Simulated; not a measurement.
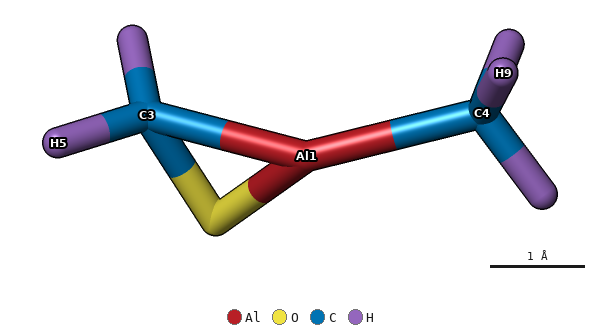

**Figure 1.** The structure as given in the input (stick view, seen at a tilt; atoms are numbered from 1 in the order of the input). Sticks mark near contacts. Bond lengths as drawn: Al–C 1.90 to 1.95 Å, Al–O 1.74 Å, C–H 1.09 to 1.10 Å and C–O 1.48 Å.

# Run report: C₂H₅AlO, geometry relaxation (part 1 of 2)

- system: C₂H₅AlO
- method: RKS PBE0-D4/def2-TZVP

Figures and captions count atoms from 1; the log counts them from 0 in places.

The program's output
```
Functional definition: PBE0
  name "PBE0"
  cite "Adamo & Barone, J. Chem. Phys. 110, 6158 (1999) doi:10.1063/1.478522"
  cite "Perdew, Burke & Ernzerhof, Phys. Rev. Lett. 77, 3865 (1996) doi:10.1103/PhysRevLett.77.3865"
  parent pbe
  parameter a = 0.25
  parameter kappa = 0.804
  parameter beta = 0.06672455060314922
  exchange = (1 - a)*pbe_x(kappa = kappa, mu = beta*pi^2/3) + a*exact_x
  correlation = pbe_c(beta = beta)
1010 factors; their error is unknown
mean field evaluation 1: about -10779.8469 eV, gradient 7.6e1 eV
mean field evaluation 2: about -10726.5673 eV, gradient 1.6e2 eV
mean field evaluation 4: about -10792.4234 eV, gradient 7.9e0 eV
mean field evaluation 8: about -10792.5940 eV, gradient 8.1e-2 eV
mean field evaluation 16: about -10792.6002 eV, gradient 1.1e-4 eV
mean field -10792.60017440 eV, -396.6207409220 hartree, gradient 2.2e-5 eV, S^2 0.000000; 0 other end points of the search recorded, 0 dependent functions left out
the calculation of the forces begins
reference -10792.60020654 eV, -396.6207421034 hartree; 19, 19 occupied and 141, 141 virtual orbitals, 1010 factors
relax step   1: F+E_penalty+E_count = -10792.71238468 eV  Δ(F+E_penalty+E_count) = +0.000e0 eV  max|allowed force component| = 1.300e0 eV/Å  Δτ_max = 0.0000 Å  (29 SCF iters, accepted)
these checks for a lower state are left out or cut short: starts, cluster_reference, orbital_swaps, neighbouring_geometries, increment
1010 factors; their error is unknown
mean field -10792.75607066 eV, -396.6264700040 hartree, gradient 2.3e-5 eV, S^2 0.000000; 0 other end points of the search recorded, 0 dependent functions left out
[... from here on the field's lines of each further geometry are left out, up to the last ...]
relax step   2: F+E_penalty+E_count = -10792.86750617 eV  Δ(F+E_penalty+E_count) = -1.551e-1 eV  max|allowed force component| = 5.489e-1 eV/Å  Δτ_max = 0.1752 Å  (31 SCF iters, accepted)
relax step   3: F+E_penalty+E_count = -10792.92973571 eV  Δ(F+E_penalty+E_count) = -6.223e-2 eV  max|allowed force component| = 3.337e-1 eV/Å  Δτ_max = 0.1959 Å  (30 SCF iters, accepted)
relax step   4: F+E_penalty+E_count = -10792.95165173 eV  Δ(F+E_penalty+E_count) = -2.192e-2 eV  max|allowed force component| = 4.271e-1 eV/Å  Δτ_max = 0.1263 Å  (30 SCF iters, accepted)
relax step   5: F+E_penalty+E_count = -10792.95700160 eV  Δ(F+E_penalty+E_count) = -5.350e-3 eV  max|allowed force component| = 1.667e-1 eV/Å  Δτ_max = 0.0514 Å  (31 SCF iters, accepted)
relax step   6: F+E_penalty+E_count = -10792.95599743 eV  Δ(F+E_penalty+E_count) = +1.004e-3 eV  max|allowed force component| = 4.670e-1 eV/Å  Δτ_max = 0.0290 Å  (30 SCF iters, rejected (line search))
relax step   7: F+E_penalty+E_count = -10792.95981351 eV  Δ(F+E_penalty+E_count) = -2.812e-3 eV  max|allowed force component| = 3.327e-2 eV/Å  Δτ_max = 0.0143 Å  (31 SCF iters, accepted)
relax step   8: F+E_penalty+E_count = -10792.95992308 eV  Δ(F+E_penalty+E_count) = -1.096e-4 eV  max|allowed force component| = 1.193e-2 eV/Å  Δτ_max = 0.0054 Å  (32 SCF iters, accepted)
relax step   9: F+E_penalty+E_count = -10792.95994996 eV  Δ(F+E_penalty+E_count) = -2.688e-5 eV  max|allowed force component| = 2.872e-3 eV/Å  Δτ_max = 0.0062 Å  (32 SCF iters, accepted)
relax step  10: F+E_penalty+E_count = -10792.95996870 eV  Δ(F+E_penalty+E_count) = -1.874e-5 eV  max|allowed force component| = 6.674e-3 eV/Å  Δτ_max = 0.0088 Å  (32 SCF iters, accepted)
relax step  11: F+E_penalty+E_count = -10792.95999239 eV  Δ(F+E_penalty+E_count) = -2.370e-5 eV  max|allowed force component| = 3.216e-2 eV/Å  Δτ_max = 0.0344 Å  (31 SCF iters, accepted)
relax step  12: F+E_penalty+E_count = -10792.96003175 eV  Δ(F+E_penalty+E_count) = -3.935e-5 eV  max|allowed force component| = 1.925e-2 eV/Å  Δτ_max = 0.0034 Å  (32 SCF iters, accepted)
relax step  13: F+E_penalty+E_count = -10792.96008205 eV  Δ(F+E_penalty+E_count) = -5.030e-5 eV  max|allowed force component| = 9.280e-3 eV/Å  Δτ_max = 0.0136 Å  (32 SCF iters, accepted)
relax step  14: F+E_penalty+E_count = -10792.96013628 eV  Δ(F+E_penalty+E_count) = -5.423e-5 eV  max|allowed force component| = 2.803e-2 eV/Å  Δτ_max = 0.0456 Å  (31 SCF iters, accepted)
relax step  15: F+E_penalty+E_count = -10792.96017373 eV  Δ(F+E_penalty+E_count) = -3.745e-5 eV  max|allowed force component| = 1.519e-2 eV/Å  Δτ_max = 0.0013 Å  (33 SCF iters, accepted)
relax step  16: F+E_penalty+E_count = -10792.96020088 eV  Δ(F+E_penalty+E_count) = -2.715e-5 eV  max|allowed force component| = 5.450e-3 eV/Å  Δτ_max = 0.0046 Å  (32 SCF iters, accepted)
relax step  17: F+E_penalty+E_count = -10792.96024552 eV  Δ(F+E_penalty+E_count) = -4.464e-5 eV  max|allowed force component| = 4.977e-3 eV/Å  Δτ_max = 0.0206 Å  (31 SCF iters, accepted)
relax step  18: F+E_penalty+E_count = -10792.95688128 eV  Δ(F+E_penalty+E_count) = +3.364e-3 eV  max|allowed force component| = 2.015e-1 eV/Å  Δτ_max = 0.1184 Å  (31 SCF iters, rejected (line search))
relax step  19: F+E_penalty+E_count = -10792.96026822 eV  Δ(F+E_penalty+E_count) = -2.270e-5 eV  max|allowed force component| = 5.316e-3 eV/Å  Δτ_max = 0.0117 Å  (32 SCF iters, accepted)
relax step  20: F+E_penalty+E_count = -10792.95876983 eV  Δ(F+E_penalty+E_count) = +1.498e-3 eV  max|allowed force component| = 1.335e-1 eV/Å  Δτ_max = 0.0995 Å  (30 SCF iters, rejected (line search))
relax step  21: F+E_penalty+E_count = -10792.96002404 eV  Δ(F+E_penalty+E_count) = +2.442e-4 eV  max|allowed force component| = 5.152e-2 eV/Å  Δτ_max = 0.0062 Å  (32 SCF iters, rejected (line search))
relax step  22: F+E_penalty+E_count = -10792.96027504 eV  Δ(F+E_penalty+E_count) = -6.819e-6 eV  max|allowed force component| = 2.558e-3 eV/Å  Δτ_max = 0.0031 Å  (32 SCF iters, accepted)
relax step  23: F+E_penalty+E_count = -10792.96030293 eV  Δ(F+E_penalty+E_count) = -2.789e-5 eV  max|allowed force component| = 7.036e-3 eV/Å  Δτ_max = 0.0185 Å  (30 SCF iters, accepted)
relax step  24: F+E_penalty+E_count = -10792.95985575 eV  Δ(F+E_penalty+E_count) = +4.472e-4 eV  max|allowed force component| = 7.489e-2 eV/Å  Δτ_max = 0.0733 Å  (31 SCF iters, rejected (line search))
relax step  25: F+E_penalty+E_count = -10792.96032307 eV  Δ(F+E_penalty+E_count) = -2.014e-5 eV  max|allowed force component| = 5.481e-3 eV/Å  Δτ_max = 0.0114 Å  (32 SCF iters, accepted)
relax step  26: F+E_penalty+E_count = -10792.96034274 eV  Δ(F+E_penalty+E_count) = -1.967e-5 eV  max|allowed force component| = 2.054e-2 eV/Å  Δτ_max = 0.0366 Å  (30 SCF iters, accepted)
relax step  27: F+E_penalty+E_count = -10792.96036409 eV  Δ(F+E_penalty+E_count) = -2.135e-5 eV  max|allowed force component| = 1.111e-2 eV/Å  Δτ_max = 0.0054 Å  (32 SCF iters, accepted)
the calculation of the forces begins
reference -10792.84930816 eV, -396.6298964187 hartree; 19, 19 occupied and 141, 141 virtual orbitals, 1010 factors
relax step  28: F+E_penalty+E_count = -10792.96037675 eV  Δ(F+E_penalty+E_count) = -1.267e-5 eV  max|allowed force component| = 4.398e-3 eV/Å  Δτ_max = 0.0074 Å  (32 SCF iters, accepted)
1010 factors; their error is unknown
mean field evaluation 224: about -10792.8491 eV, gradient 3.3e-1 eV
```

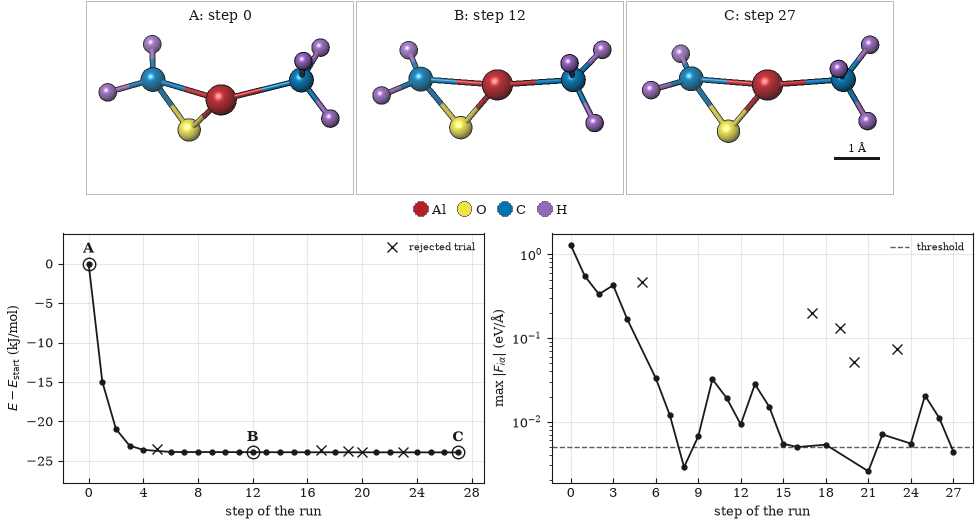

**Figure 2.** Frames of the relaxation (ball-and-stick view, seen at a tilt) above the curves, on which the letters mark them (the first geometry is step 0 here and step 1 in the log).

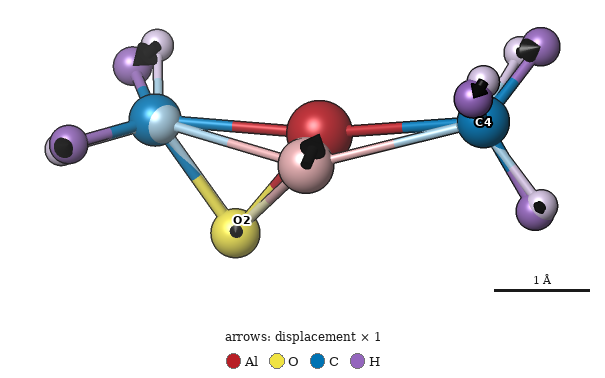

**Figure 3.** Start (faint) and end (solid) with the displacements as black arrows, at true length (ball-and-stick view, seen at a tilt). The two geometries are laid on each other by the best rigid fit. Al1 moves most after the best rigid fit: 0.49 Å. Largest moves by element: Al 0.49 Å, H 0.40 Å, O 0.10 Å, C 0.07 Å. Distances before and after: Al1–O2 1.744 → 1.707 Å, Al1–C4 1.950 → 1.934 Å, O2–C3 1.476 → 1.489 Å, Al1–C3 1.896 → 1.883 Å. Among the angles that change: C3–Al1–C4 148.1° → 171.2°, O2–Al1–C4 134.7° → 140.1°, Al1–C3–H5 125.8° → 123.8°. Over 27 geometry steps the energy falls by 23.9 kJ/mol. The largest force component goes from 1.3 to 0.0044 eV/Å. The line search rejected the trial steps at points 5, 17, 19, 20, 23 (counted from 0) and went back. (Atoms are counted from 1 in the order of the input.)

```
mean field -10792.84927568 eV, -396.6298952252 hartree, gradient 2.2e-5 eV, S^2 0.000000; 1 other end points of the search recorded, 0 dependent functions left out
the calculation of the forces begins
reference -10792.84930816 eV, -396.6298964187 hartree; 19, 19 occupied and 141, 141 virtual orbitals, 1010 factors
Total energy: -10792.96040923 eV, -396.6339793078 hartree
Atom 0 at    -0.836052     0.072055    -0.127879 Å, force     0.001108    -0.003417    -0.003207 eV/Å
Atom 1 at    -0.612220    -1.507740    -0.734069 Å, force    -0.001470     0.002767     0.004398 eV/Å
Atom 2 at    -1.203502    -1.612552     0.628723 Å, force     0.001182     0.000469    -0.000473 eV/Å
Atom 3 at    -0.571898     1.914234    -0.653762 Å, force    -0.001966     0.001347    -0.000018 eV/Å
Atom 4 at    -0.540730    -2.120026     1.331175 Å, force    -0.001783     0.000585    -0.001550 eV/Å
Atom 5 at    -2.188567    -2.081306     0.619391 Å, force     0.001744     0.000561    -0.000177 eV/Å
Atom 6 at     0.000777     1.973427    -1.582079 Å, force    -0.001449     0.000691     0.002795 eV/Å
Atom 7 at    -1.533431     2.409786    -0.813057 Å, force     0.003322    -0.001216     0.000456 eV/Å
Atom 8 at    -0.039125     2.473314     0.119208 Å, force    -0.000689    -0.001788    -0.002225 eV/Å
Dipole moment:    -0.044261     0.672150     0.139316 e Å
```

Trajectory as extended XYZ (Å, eV, eV/Å), 28 frames, from step=1 to step=28
```
9
Properties=species:S:1:pos:R:3:forces:R:3 step=1 energy=-10792.71239
Al   -0.3545    0.0175   -0.0613   -1.2998  -0.5126  -0.3568
O    -0.6921   -1.5328   -0.7849    0.3305   0.7477   0.0741
C    -1.1574   -1.5617    0.6152    0.3468  -0.3405   0.2482
C    -0.5688    1.8713   -0.6280    0.7333   0.1840  -0.0437
H    -0.6539   -2.3343    1.2062    0.0098   0.1696  -0.0382
H    -2.2393   -1.6997    0.6847   -0.0252   0.0976   0.0266
H    -0.0047    2.0858   -1.5418   -0.0214   0.0063   0.0477
H    -1.6180    2.0947   -0.8388   -0.0719  -0.2993   0.0777
H    -0.2359    2.5804    0.1364   -0.0021  -0.0528  -0.0356
9
Properties=species:S:1:pos:R:3:forces:R:3 step=2 energy=-10792.86751
Al   -0.5271    0.0468   -0.0521   -0.5489  -0.3634  -0.3408
O    -0.7530   -1.5012   -0.7975    0.0498   0.4377   0.2947
C    -1.1655   -1.6076    0.6245    0.2317  -0.0259   0.1143
C    -0.5371    1.9068   -0.6417    0.3777  -0.0890   0.0878
H    -0.5691   -2.3327    1.1926   -0.0815   0.1802  -0.1334
H    -2.2359   -1.8106    0.7487    0.1387   0.0001  -0.0725
H     0.0812    2.0997   -1.5257   -0.0912  -0.1010   0.1046
H    -1.5795    2.1123   -0.9045   -0.0186   0.0251  -0.0064
H    -0.2388    2.6077    0.1434   -0.0579  -0.0640  -0.0483
9
Properties=species:S:1:pos:R:3:forces:R:3 step=3 energy=-10792.92974
Al   -0.7203    0.0772   -0.0628   -0.0812  -0.2844  -0.1586
O    -0.8366   -1.4726   -0.8014   -0.0029   0.1958   0.2556
C    -1.1661   -1.6325    0.6416   -0.0091   0.0122  -0.0177
C    -0.5295    1.9287   -0.6455   -0.1127  -0.1590  -0.0784
H    -0.4631   -2.2934    1.1707   -0.1939   0.2133  -0.1625
H    -2.2072   -1.9559    0.8017    0.3337   0.0757  -0.0416
H     0.1770    2.0473   -1.4792   -0.1876  -0.0864   0.1834
H    -1.5352    2.2154   -0.9983    0.2855   0.0532   0.0427
H    -0.2437    2.6070    0.1608   -0.0318  -0.0204  -0.0229
9
Properties=species:S:1:pos:R:3:forces:R:3 step=4 energy=-10792.95165
Al   -0.8085    0.0523   -0.1425    0.0031   0.3300  -0.0076
O    -0.8263   -1.5218   -0.8026    0.0661   0.0085  -0.2751
C    -1.1703   -1.6173    0.6285   -0.0594  -0.1573   0.4271
C    -0.5516    1.9139   -0.6426   -0.0312   0.0204  -0.0905
H    -0.4407   -2.1897    1.2069    0.0043   0.0159  -0.0636
H    -2.1742   -2.0093    0.8054   -0.0025   0.0159  -0.0648
H     0.1693    2.0161   -1.4602   -0.0201  -0.0380   0.0733
H    -1.4988    2.3364   -0.9965    0.0055  -0.0757   0.0014
H    -0.2236    2.5405    0.1913    0.0343  -0.1197  -0.0002
9
Properties=species:S:1:pos:R:3:forces:R:3 step=5 energy=-10792.95700
Al   -0.8343    0.0808   -0.1085   -0.0055  -0.0460   0.0016
O    -0.8190   -1.4798   -0.7915    0.0167  -0.0227  -0.0524
C    -1.1730   -1.6123    0.6499    0.0102  -0.0234  -0.1667
C    -0.5604    1.9136   -0.6499    0.0497   0.0458   0.0669
H    -0.4290   -2.1952    1.1921   -0.0113   0.0053   0.0917
H    -2.1712   -2.0323    0.7779   -0.0054   0.0165   0.0905
H     0.1691    1.9820   -1.4599   -0.0136  -0.0355  -0.0209
H    -1.5020    2.3399   -1.0054   -0.0060   0.0326  -0.0007
H    -0.2049    2.5244    0.1828   -0.0350   0.0273  -0.0100
9
Properties=species:S:1:pos:R:3:forces:R:3 step=6 energy=-10792.95600 accepted=F
Al   -0.8305    0.0796   -0.1372   -0.0751  -0.4670   0.1677
O    -0.8087   -1.5000   -0.7929    0.0299   0.0851  -0.0893
C    -1.1738   -1.6158    0.6423    0.0297   0.2452  -0.0995
C    -0.5598    1.9124   -0.6496    0.0509   0.1251  -0.0252
H    -0.4353   -2.1806    1.2102    0.0127  -0.0204   0.0481
H    -2.1738   -2.0269    0.7808   -0.0195  -0.0109   0.0324
H     0.1609    1.9942   -1.4652    0.0125  -0.0096  -0.0341
H    -1.5027    2.3466   -0.9899   -0.0354   0.0340  -0.0164
H    -0.2010    2.5117    0.1891   -0.0058   0.0187   0.0163
9
Properties=species:S:1:pos:R:3:forces:R:3 step=7 energy=-10792.95981
Al   -0.8335    0.0742   -0.1198   -0.0030   0.0047   0.0004
O    -0.8168   -1.4895   -0.8017   -0.0065  -0.0333   0.0202
C    -1.1713   -1.6160    0.6399    0.0045   0.0151  -0.0201
C    -0.5599    1.9144   -0.6464   -0.0019   0.0119   0.0108
H    -0.4306   -2.1873    1.2018   -0.0106   0.0031  -0.0079
H    -2.1718   -2.0261    0.7879    0.0167   0.0010  -0.0029
H     0.1677    1.9813   -1.4588   -0.0050  -0.0088  -0.0016
H    -1.5007    2.3448   -1.0025    0.0126   0.0016   0.0050
H    -0.2078    2.5254    0.1872   -0.0068   0.0047  -0.0039
9
Properties=species:S:1:pos:R:3:forces:R:3 step=8 energy=-10792.95992
Al   -0.8358    0.0731   -0.1240   -0.0021  -0.0080   0.0002
O    -0.8149   -1.4942   -0.8007    0.0038   0.0119  -0.0090
C    -1.1717   -1.6150    0.6391   -0.0001  -0.0054   0.0085
C    -0.5604    1.9149   -0.6458   -0.0031   0.0044  -0.0027
H    -0.4316   -2.1837    1.2041   -0.0002   0.0022   0.0015
H    -2.1705   -2.0282    0.7867   -0.0017   0.0016   0.0005
H     0.1657    1.9801   -1.4596    0.0003  -0.0009   0.0006
H    -1.4995    2.3495   -1.0001    0.0013  -0.0024   0.0006
H    -0.2062    2.5246    0.1879    0.0018  -0.0034  -0.0003
9
Properties=species:S:1:pos:R:3:forces:R:3 step=9 energy=-10792.95995
Al   -0.8372    0.0737   -0.1231   -0.0002   0.0002   0.0013
O    -0.8089   -1.4931   -0.7997   -0.0001  -0.0029  -0.0005
C    -1.1725   -1.6151    0.6389    0.0004   0.0015   0.0005
C    -0.5610    1.9149   -0.6459   -0.0015  -0.0001   0.0004
H    -0.4337   -2.1815    1.2077   -0.0002   0.0004   0.0001
H    -2.1712   -2.0302    0.7819    0.0001  -0.0002  -0.0013
H     0.1615    1.9779   -1.4630    0.0003   0.0008  -0.0001
H    -1.5007    2.3517   -0.9955    0.0001   0.0002   0.0004
H    -0.2011    2.5231    0.1863    0.0012   0.0001  -0.0007
```

The PBE0-D4/def2-TZVP relaxation behind this (9 atoms in its input) took 38 s of wall time on 8 threads of virtual AMD Turin. Launch command: `dft run in.yaml --threads 8 --pin off --events-out ev --progress --plain --max-ram 19148MiB`. The host was shared, so the time is rough. The program was a development build.
